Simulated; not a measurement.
## Moving the knobs of a GW run on SiO2 (P6_322)

Aim: change settings of a G0W0 run on SiO2 (P6_322) and see what moves.

Calculated with an electronic-structure code; G0W0 on LDA, plane waves, PAW; PAW set soft_1.

## Step 1: Set-up

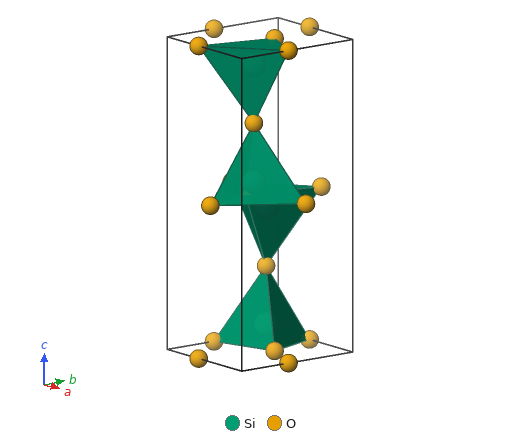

The cell as given, slightly off an axis (silicon teal, oxygen orange). Bonds to atoms that aren't drawn are left out. Some periodic images of atoms are drawn too.

The cell and positions are those that the Materials Project relaxed with its own functionals (PBE, PBE+U or r2SCAN), kept fixed.

## Step 2: The base run: 6×6×2 mesh, 432 empty bands, screening to 100 eV, PAW set soft_1 files

G0W0 replaces the xc potential by the self-energy, built once from these orbitals. Only a window of levels is corrected, while the sums run over the empty bands that the input names. This step takes PAW set soft_1 files.

The input, input.yaml:

```yaml
crystal:
  lattice:
    - [5.0690738885, 0.0, 0.0]
    - [-2.5345369442, 4.3899467611, 0.0]
    - [0.0, 0.0, 8.55848854]
  atoms:
    - { symbol: Si, position: [0.66666667, 0.33333333, 0.9371258] }
    - { symbol: Si, position: [0.66666667, 0.33333333, 0.5628742] }
    - { symbol: Si, position: [0.33333333, 0.66666667, 0.0628742] }
    - { symbol: Si, position: [0.33333333, 0.66666667, 0.4371258] }
    - { symbol: O, position: [0.0, 0.42125874, 0.0] }
    - { symbol: O, position: [0.42125874, 0.42125874, 0.5] }
    - { symbol: O, position: [0.57874126, 0.0, 0.5] }
    - { symbol: O, position: [0.57874126, 0.57874126, 0.0] }
    - { symbol: O, position: [0.0, 0.57874126, 0.5] }
    - { symbol: O, position: [0.66666667, 0.33333333, 0.75] }
    - { symbol: O, position: [0.33333333, 0.66666667, 0.25] }
    - { symbol: O, position: [0.42125874, 0.0, 0.0] }
kpoints:
  mp_grid: { grid: [6, 6, 2] }
hamiltonian:
  xc: lda
  pseudopotentials: { kind: paw, paw: { folder: soft_1 }, xc_functional: pbe }
scf:
  occupations: { method: fixed }
gw:
  n_empty_bands: 432
  ecut_chi: 100
  qp_bands: [v4, c4]
  qp_kpoints: band_edges
  screening: { model: contour_deformation }
```

The run is started by

```
> dft run input.yaml --threads 2 --pin off --max-ram 92160MiB --backend cuda --events-out ev --progress --plain --runs-dir out --devices 1 --max-vram 13GiB
```

Numbers of over 12 decimals in the logs are rounded to 6 here.

The program printed:

```text
GPUs: using 1 of 1 available (devices: 1).
Engine: dft, x86_64-unknown-linux-gnu
Pseudopotentials: kind: paw
Pseudopotential: Si, paw, valence charge 4, recommended cutoff 420 eV (normal), soft_1/Si.paw
Pseudopotential: O, paw, valence charge 6, recommended cutoff 420 eV (normal), soft_1/O.paw
Functional definition: SPW92
  exchange = slater_x
  correlation = pw_c
device memory: the entry about to start is reckoned to put 2.0 GiB on a device that reports 56.2 GiB free (of which the cap on the GPU budget leaves the run 13.0 GiB)
GPU FFT provider: cuFFT
GPU libraries: cuBLAS 13.8.2, cuFFT 12.4.0, cuSOLVER 12.3.4
Crystal: 12 atoms, lattice volume = 190.452 Å³
Basis set: ecut = 420 eV, 3755 PW (Γ)
Bands: 44, of which v1, the nominal top of the filled ones, is band 32 counted from 1 (31 counted from 0)
Symmetry: 12 space group operations
Space group: P6322 (ITA 182), of the structure as read, at distance tolerance 5.8e-5 Å
k-points: 14 of 72
Non-local potential: Si, projectors of the file, l = 0: 2, l = 1: 2, l = 2: 1
Non-local potential: O, projectors of the file, l = 0: 2, l = 1: 2, l = 2: 1
PAW form: soft (Blöchl's): semilocal exchange-correlation on the pseudo side does not see the compensation charge
PAW frozen core: Si, regenerated for the run's functional, and the local potential with it (the file was generated under x = pbe(κ = 0.804, μ = 0.219515), c = pbe(β = 0.066725))
PAW frozen core: O, regenerated for the run's functional, and the local potential with it (the file was generated under x = pbe(κ = 0.804, μ = 0.219515), c = pbe(β = 0.066725))
PAW one-centre angular grid: Si, 110 points (default); XC on 64 Gauss nodes
PAW one-centre angular grid: O, 110 points (default); XC on 64 Gauss nodes
Initial density: superposition of atomic densities (chi_scale 0.1, normalization cell, long waves kept (reshape's long-wave potential 0.01 eV rms))
Initial wavefunctions: pseudopotential atomic-orbital guess
GPU buffer pool allocated for 77760 grid points (all kernels)
GPU transforms: local potential and band sums: pruned to the plane-wave sphere, on 36×36×60
Functional: x = slater, c = lda
SCF iter   1: F=—  HF=-6897.588210 eV  |F-HF|=—  |Δ(HF+E_count)|=         —  Δρ=1.15e-1  dr2=2.28e1  ethr=3.10e-3  ⟨swp⟩=4.9  Hψ=2472  notcnv=0  defer=121
preconditioner: auto → Resta (q_TF=auto, 2.275 Å⁻¹)  ε∞=2.5  [insulator: Δε(μ)=7.275 eV  Ē_g=17.842 eV  n_scr=36 (ndim 8)  ℏωp=21.5 eV  f_vac=0.184  ε∞_Penn≈2.5]
SCF iter   2: F=—  HF=-6891.077030 eV  |F-HF|=—  |Δ(HF+E_count)|=    6.51e0  Δρ=4.00e-2  dr2=1.23e0  ethr=3.10e-3  ⟨swp⟩=3.9  Hψ=1673  notcnv=0  defer=126
SCF iter   3: F=—  HF=-6890.795155 eV  |F-HF|=—  |Δ(HF+E_count)|=   2.82e-1  Δρ=1.80e-2  dr2=3.79e-1  ethr=1.91e-3  ⟨swp⟩=2.8  Hψ=830  notcnv=0  defer=136
[...]
NSCF: frozen V_eff on 14 k-points
G₀W₀ screening: q 1/14
[... further progress lines ...]
SCF converged after 9 iterations
Free energy (F): -6890.711345 eV
Harris-Foulkes:  -6890.711345 eV  (|F-HF|=2.07e-8)
Internal energy: -6890.711345 eV  (E = F + TS)
E sigma→0 (E₀):  -6890.711345 eV
Fermi energy:    0.248345 eV
--- Per-component energies (eV) ---
  E_band       = -426.595248
  E_kinetic    = 1547.051635
  E_local      = -4951.797787  (includes V_loc(G=0)·N_el)
  E_nonlocal   = 529.131622
  E_hartree    = 1873.212486
  E_xc         = -789.203336
  E_vxc        = -919.349732  (∫ρ·V_xc dr)
  E_paw        = -3165.682092  (= ΣΔE_a)
  E_vpaw       = -378.060421  (= ΣTr[D̂ρ^β])
  E_aug_tail   = 0.006858  (compensation charges beyond the density's cutoff)
  E_ewald      = -1934.543426
  E_core_change = 1.112695  (= ΣΔE_core)
  E_smearing   = -0.000000  (= −TS)
  E_closure    = 0.000000  (closes the sum)
  Σ components = -6890.711345   (vs F -6890.711345, Δ=0.00e0)
--- Band table (eV; the first three rows and the last of 14) ---
  k-point 0: bands = [... 28 lower, -0.4299, -0.3819, 0.2314, 0.2314, 5.6608, 7.9413, 8.3151, 8.9010, ... 8 higher]
  k-point 1: bands = [... 28 lower, -0.3616, -0.3616, 0.0666, 0.0666, 6.4454, 6.4454, 9.2834, 9.2834, ... 8 higher]
  k-point 2: bands = [... 28 lower, -0.4262, -0.3228, 0.0914, 0.2220, 6.0164, 8.2992, 8.4367, 8.9804, ... 8 higher]
  k-point 13: bands = [... 28 lower, -0.4403, -0.4403, -0.2932, -0.2932, 8.7051, 8.7051, 8.8904, 8.8904, ... 8 higher]
--- G₀W₀: contour deformation, 5 samples at zero and on the imaginary axis and 2 off it, 72 q-points, 432 empty bands' worth ---
  eigenvalues of the whole cell's RPA ε∞ on this k-mesh (on a slab, of 1 + 4πα/V) = 2.1030, 2.1030, 2.1161; static W/v taken at q = 0 is 0.473931
  bands read: the sum over 464 bands ends inside a degenerate multiplet in 2 slots, whose members it reads at an even weight; the widest, k=0: bands 464 to 465 (counted from 1) at 1/2 each
  gw.qp_kpoints: band_edges: 14 of 14 stored k-points solved, in 1 pass; an edge of the gap read off the rows below is read off those points alone
    ik  band        ε_KS         Σx   Σc(E_QP)       V_xc       Z   E_QP_lin       E_QP  E_QP is
     0    29     -0.4299   -26.2481     4.1906   -20.3700  0.8068    -2.1429    -2.1174  root
     0    30     -0.3819   -26.3217     4.1962   -20.4469  0.8069    -2.0856    -2.0605  root
     0    31      0.2314   -26.8413     4.1658   -21.0998  0.8081    -1.3650    -1.3441  root
     0    32      0.2314   -26.8413     4.1658   -21.0998  0.8081    -1.3650    -1.3441  root
     0    33      5.6608    -5.6090    -2.9507    -9.9533  0.8810     7.0645     7.0544  root
     0    34      7.9413    -7.9877    -3.6010   -13.5140  0.8614     9.8903     9.8665  root
     0    35      8.3151    -4.6300    -2.6719    -8.7073  0.8785     9.7323     9.7205  root
     0    36      8.9010    -6.1533    -3.8120   -11.9806  0.8644    10.9429    10.9162  root
[...]
13    33      8.7051    -8.7305    -3.8112   -14.6969  0.8540    10.8923    10.8603  root
    13    34      8.7051    -8.7305    -3.8112   -14.6969  0.8540    10.8923    10.8603  root
    13    35      8.8904    -4.1503    -2.7515    -8.2987  0.8794    10.2991    10.2872  root
    13    36      8.8904    -4.1503    -2.7515    -8.2987  0.8794    10.2991    10.2872  root
```

The job ended after 60 s (1 × NVIDIA H100 80GB HBM3 (shared by 6 runs) with 2 threads of AMD EPYC 7R13 (Zen 3), shared host; peak memory 2 GiB; 86 s of CPU time).

The column dr2 measures how far the density is from self-consistency, as an energy; F and HF (Harris–Foulkes) agree once it is small.

This step gave:

```
bands summed                                 : 464
RPA ε∞ on this mesh (eigenvalues)            : 2.103, 2.103, 2.116
plane waves in the screening matrix          : 403
q-points in the mesh                         : 72
G0W0 gap on the mesh                         : 8.377 eV
k of the valence top                         : 0, -0.5, 0
k of the conduction bottom                   : 0, 0, 0
starting gap on the mesh                     : 5.412 eV
Z at the valence top                         : 0.8081
Z at the conduction bottom                   : 0.8810
least direct G0W0 gap on the computed points : 8.399 eV
```

The gap on the mesh goes from 5.41 eV to 8.38 eV, a correction of +2.96 eV. Between the two edge states, bare exchange in place of the xc potential would open the gap by 10.08 eV, and correlation takes back 7.12 eV.

## Step 3: Variant: potentials

Other atomic data (norm-conserving) test the pseudisation: the cutoff goes from 420 to 1142.88 eV, with the same valence electrons.

This step: G0W0 on LDA, plane waves, norm-conserving pseudopotentials.

Edit input.yaml of step 2 so:

```diff
@@ -22,3 +22,3 @@
   xc: lda
-  pseudopotentials: { kind: paw, paw: { folder: soft_1 }, xc_functional: pbe }
+  pseudopotentials: { kind: nc }
 scf:
```

The program printed:

```text
GPUs: using 1 of 1 available (devices: 1).
[...]
GPU FFT provider: cuFFT
GPU libraries: cuBLAS 13.8.2, cuFFT 12.4.0, cuSOLVER 12.3.4
Crystal: 12 atoms, lattice volume = 190.452 Å³
Basis set: ecut = 1142.878222 eV, 16691 PW (Γ)
Bands: 44, of which v1, the nominal top of the filled ones, is band 32 counted from 1 (31 counted from 0)
[... 1 set-up line as in the run before ...]
[...]
k-points: 14 of 72
[...]
GPU buffer pool allocated for 345600 grid points (all kernels)
[...]
SCF iter   1: F=—  HF=-4082.795214 eV  |F-HF|=—  |Δ(HF+E_count)|=         —  Δρ=1.22e-1  dr2=2.48e1  ethr=3.10e-3  ⟨swp⟩=4.7  Hψ=2594  notcnv=0  defer=127
[...]
SCF iter   9: F=-4074.685936 eV  HF=-4074.685936 eV  |F-HF|=5.11e-8  |Δ(HF+E_count)|=   7.17e-7  Δρ=3.17e-6  dr2=1.80e-8  ethr=1.56e-10  ⟨swp⟩=15.9  Hψ=3596  notcnv=0
SCF 1 converged in 9 iterations: F = -4074.685936 eV  dr2 = 1.80e-8
[...]
0    29     -0.4199   -26.3232     4.1951   -20.4217  0.8071    -2.1522    -2.1262  root
     0    30     -0.3731   -26.3991     4.2011   -20.4997  0.8071    -2.0968    -2.0712  root
     0    31      0.2349   -26.9223     4.1717   -21.1516  0.8083    -1.3856    -1.3641  root
     0    32      0.2349   -26.9223     4.1717   -21.1516  0.8083    -1.3856    -1.3641  root
     0    33      5.7076    -5.6308    -2.9438    -9.9753  0.8813     7.1185     7.1083  root
     0    34      7.9813    -8.0588    -3.5999   -13.5961  0.8616     9.9427     9.9188  root
     0    35      8.3369    -4.6325    -2.6659    -8.7076  0.8790     9.7578     9.7460  root
     0    36      8.9196    -6.1762    -3.8097   -12.0142  0.8650    10.9748    10.9479  root
[...]
13    33      8.7334    -8.7753    -3.8075   -14.7482  0.8544    10.9310    10.8988  root
    13    34      8.7334    -8.7753    -3.8075   -14.7482  0.8544    10.9310    10.8988  root
    13    35      8.9122    -4.1550    -2.7470    -8.3051  0.8799    10.3272    10.3153  root
    13    36      8.9122    -4.1550    -2.7470    -8.3051  0.8799    10.3272    10.3153  root
[key lines of the parts left out:]
SCF converged after 9 iterations
Free energy (F): -4074.685936 eV
Fermi energy:    0.251379 eV
```

It took 94 s on 1 × NVIDIA H100 80GB HBM3 (shared by 6 runs) with 2 threads; peak memory 3.7 GiB; 2.3 min of CPU time.

The G0W0 gap on the mesh is 8.451 eV.

Against the base:

```
setting            base          variant
  files  PAW set soft_1  norm-conserving
```

```
                                    quantity  variant   base
                    starting gap on the mesh    5.456  5.412
                        G0W0 gap on the mesh    8.451  8.377
least direct G0W0 gap on the computed points    8.472  8.399
                        Z at the valence top    0.808  0.808
                  Z at the conduction bottom    0.881  0.881
```

## Step 4: Variant: potentials

This step: G0W0 on LDA, plane waves, PAW.

Edit input.yaml of step 3 so:

```diff
@@ -22,3 +22,3 @@
   xc: lda
-  pseudopotentials: { kind: nc }
+  pseudopotentials: { kind: paw, source: dft }
 scf:
```

The program printed:

```text
GPUs: using 1 of 1 available (devices: 1).
[...]
GPU FFT provider: cuFFT
GPU libraries: cuBLAS 13.8.2, cuFFT 12.4.0, cuSOLVER 12.3.4
Crystal: 12 atoms, lattice volume = 190.452 Å³
Basis set: ecut = 930 eV, 12307 PW (Γ)
Bands: 44, of which v1, the nominal top of the filled ones, is band 32 counted from 1 (31 counted from 0)
[... 1 set-up line as in the run before ...]
[...]
k-points: 14 of 72
[...]
GPU buffer pool allocated for 345600 grid points (all kernels)
[...]
SCF iter   1: F=—  HF=-6897.714549 eV  |F-HF|=—  |Δ(HF+E_count)|=         —  Δρ=1.17e-1  dr2=2.32e1  ethr=3.10e-3  ⟨swp⟩=6.0  Hψ=2880  notcnv=0  defer=132
[...]
SCF iter   9: F=-6890.466442 eV  HF=-6890.466442 eV  |F-HF|=1.79e-8  |Δ(HF+E_count)|=   6.13e-7  Δρ=2.02e-6  dr2=6.67e-9  ethr=1.56e-10  ⟨swp⟩=18.1  Hψ=3681  notcnv=0
SCF 1 converged in 9 iterations: F = -6890.466442 eV  dr2 = 6.67e-9
[...]
0    29     -0.4166   -26.2487     4.1783   -20.3659  0.8069    -2.1470    -2.1210  root
     0    30     -0.3683   -26.3236     4.1839   -20.4435  0.8069    -2.0900    -2.0644  root
     0    31      0.2479   -26.8415     4.1531   -21.0948  0.8082    -1.3671    -1.3457  root
     0    32      0.2479   -26.8415     4.1531   -21.0948  0.8082    -1.3671    -1.3457  root
     0    33      5.6791    -5.6035    -2.9502    -9.9462  0.8810     7.0816     7.0716  root
     0    34      7.9595    -7.9744    -3.6053   -13.4988  0.8614     9.9022     9.8787  root
     0    35      8.3319    -4.6201    -2.6747    -8.6973  0.8786     9.7461     9.7344  root
     0    36      8.9080    -6.0553    -3.8299   -11.9120  0.8642    10.9618    10.9348  root
[...]
13    33      8.7195    -8.6894    -3.8215   -14.6618  0.8539    10.9023    10.8704  root
    13    34      8.7195    -8.6894    -3.8215   -14.6618  0.8539    10.9023    10.8704  root
    13    35      8.9054    -4.1272    -2.7562    -8.2823  0.8795    10.3162    10.3043  root
    13    36      8.9054    -4.1272    -2.7562    -8.2823  0.8795    10.3162    10.3043  root
[key lines of the parts left out:]
SCF converged after 9 iterations
Free energy (F): -6890.466442 eV
Fermi energy:    0.264730 eV
```

The job ended after 78 s (1 × NVIDIA H100 80GB HBM3 (shared by 6 runs) with 2 threads; peak memory 3.2 GiB; 1.9 min of CPU time).

The G0W0 gap on the mesh is 8.396 eV.

Against the base:

```csv
setting,base,variant
files,PAW set soft_1,hard PAW
```

```csv
quantity,variant,base
starting gap on the mesh,5.414,5.412
G0W0 gap on the mesh,8.396,8.377
least direct G0W0 gap on the computed points,8.417,8.399
Z at the valence top,0.808,0.808
Z at the conduction bottom,0.881,0.881
```

## Step 5: Variant: frequency model

A plasmon pole stands in for the full frequency dependence of the screening; this run shows what that costs in accuracy.

This step: G0W0 on LDA, plane waves, PAW; PAW set soft_1.

Edit input.yaml of step 4 so:

```diff
@@ -22,3 +22,3 @@
   xc: lda
-  pseudopotentials: { kind: paw, source: dft }
+  pseudopotentials: { kind: paw, paw: { folder: soft_1 }, xc_functional: pbe }
 scf:
@@ -30,2 +30,2 @@
   qp_kpoints: band_edges
-  screening: { model: contour_deformation }
+  screening: { model: godby_needs }
```

The program printed:

```text
GPUs: using 1 of 1 available (devices: 1).
[...]
GPU FFT provider: cuFFT
GPU libraries: cuBLAS 13.8.2, cuFFT 12.4.0, cuSOLVER 12.3.4
Crystal: 12 atoms, lattice volume = 190.452 Å³
Basis set: ecut = 420 eV, 3755 PW (Γ)
Bands: 44, of which v1, the nominal top of the filled ones, is band 32 counted from 1 (31 counted from 0)
[... 1 set-up line as in the run before ...]
[...]
k-points: 14 of 72
[...]
GPU buffer pool allocated for 77760 grid points (all kernels)
[...]
SCF iter   1: F=—  HF=-6897.588210 eV  |F-HF|=—  |Δ(HF+E_count)|=         —  Δρ=1.15e-1  dr2=2.28e1  ethr=3.10e-3  ⟨swp⟩=4.9  Hψ=2472  notcnv=0  defer=121
[...]
SCF iter   9: F=-6890.711345 eV  HF=-6890.711345 eV  |F-HF|=2.07e-8  |Δ(HF+E_count)|=   2.27e-7  Δρ=7.71e-6  dr2=7.75e-8  ethr=1.56e-10  ⟨swp⟩=13.6  Hψ=3825  notcnv=0
SCF 1 converged in 9 iterations: F = -6890.711345 eV  dr2 = 7.75e-8
[...]
0    29     -0.4299   -26.2481     4.2189   -20.3700  0.8141    -2.1061    -2.0891  root
     0    30     -0.3819   -26.3217     4.2256   -20.4469  0.8140    -2.0479    -2.0312  root
     0    31      0.2314   -26.8413     4.2038   -21.0998  0.8139    -1.3199    -1.3062  root
     0    32      0.2314   -26.8413     4.2038   -21.0998  0.8139    -1.3199    -1.3062  root
     0    33      5.6608    -5.6090    -2.9385    -9.9533  0.8837     7.0742     7.0665  root
     0    34      7.9413    -7.9877    -3.5719   -13.5140  0.8652     9.9129     9.8957  root
     0    35      8.3151    -4.6300    -2.6526    -8.7073  0.8835     9.7482     9.7398  root
     0    36      8.9010    -6.1533    -3.7721   -11.9806  0.8686    10.9757    10.9562  root
[...]
13    33      8.7051    -8.7305    -3.7718   -14.6969  0.8585    10.9224    10.8997  root
    13    34      8.7051    -8.7305    -3.7718   -14.6969  0.8585    10.9224    10.8997  root
    13    35      8.8904    -4.1503    -2.7304    -8.2987  0.8846    10.3167    10.3083  root
    13    36      8.8904    -4.1503    -2.7304    -8.2987  0.8846    10.3167    10.3083  root
[key lines of the parts left out:]
SCF converged after 9 iterations
Free energy (F): -6890.711345 eV
Fermi energy:    0.248345 eV
```

Wall time 95 s (1 × NVIDIA H100 80GB HBM3 (shared by 6 runs) with 2 threads); peak memory 3.7 GiB; 2.5 min of CPU time.

The G0W0 gap on the mesh is 8.351 eV.

Against the base:

```
        setting                 base       variant
frequency model  contour deformation  plasmon pole
```

```csv
quantity,variant,base
starting gap on the mesh,5.412,5.412
G0W0 gap on the mesh,8.351,8.377
least direct G0W0 gap on the computed points,8.373,8.399
Z at the valence top,0.814,0.808
Z at the conduction bottom,0.884,0.881
```

## Step 6: Outcome

```
base            : 8.38 eV, 60 s
potentials      : 8.45 eV, 94 s
potentials      : 8.40 eV, 78 s
frequency model : 8.35 eV, 95 s
```

**Reading.** Potentials: the gap moves by +0.07 eV (the plane-wave cutoff goes from 420 to 1142.88 eV). Potentials: the gap moves by +0.02 eV (the plane-wave cutoff goes from 420 to 930 eV). Frequency model: the gap moves by −0.03 eV. All runs here use a coarse mesh and modest cutoffs; they test settings and are not final values.

[Paths, hosts, dates, memory and timing lines, banners, echoed tables and standing remarks are left out of the program output.]

[Logs are printed without paths, hosts, clocks, repeated set-up lines and the standing remarks that a program may print on its own settings, such as how far it seeks lower states.]

[Runs of the session that timed out or met a known fault of the program may be left out.]

[Cells called generated may have been cut or substituted from an entry of the Crystallography Open Database or the Materials Project.]

[Hosts, paths, dates, database ids (printed as entryN), source tags and the programs' standing remarks are cut or masked in the printed files.]
